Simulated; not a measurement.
# Infrared spectrum of AgCl from first principles

Chlorargyrite (AgCl) in the cubic space group Fm3̄m, a = 5.354 Å. Zone-centre modes computed with LDA from force constants that density-functional perturbation theory gave on 4 × 4 × 4 wavevectors (a plane-wave cutoff of 1170 eV and 8 × 8 × 8 k-points). Each line is drawn with a width of 10 cm⁻¹, chosen for the plot; the lines are those of transverse modes, and the longitudinal ones of polar modes lie higher.

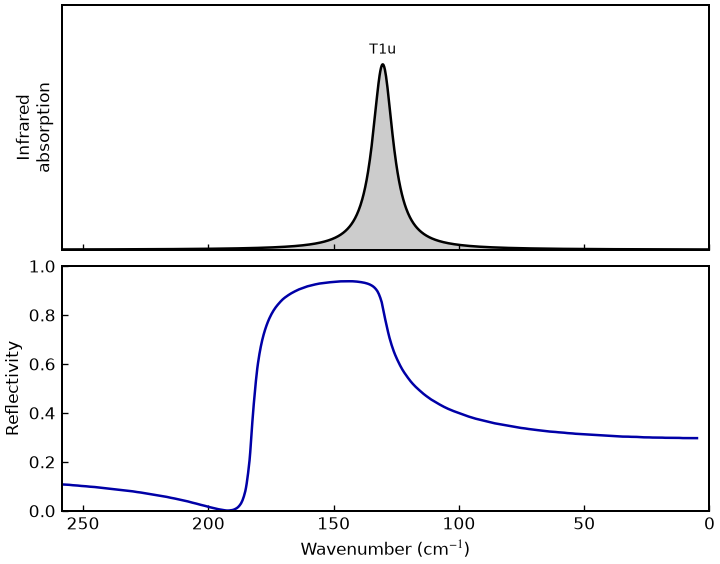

With two atoms in the primitive cell there are 3 optical modes. The two transverse ones lie at 130.4 cm⁻¹; the longitudinal one is lifted by its electric field. The vibrations raise the dielectric constant from 5.85 (electrons alone) to 11.51. By the Lyddane–Sachs–Teller relation the longitudinal partner of the single infrared mode then lies at 183 cm⁻¹. More than 80 % of the light is reflected from about 130 to 175 cm⁻¹: the reststrahlen band. The reflectivity treats each mode as an oscillator whose damping is assumed to be 2 % of its frequency.

The run (DFPT phonons, LDA, AgCl, 2 atoms, k-mesh 8×8×8, cutoff 1170.1 eV, q-mesh 4×4×4) took 3 min on 4 threads of Intel Xeon 6975P-C (Granite Rapids), shared host.
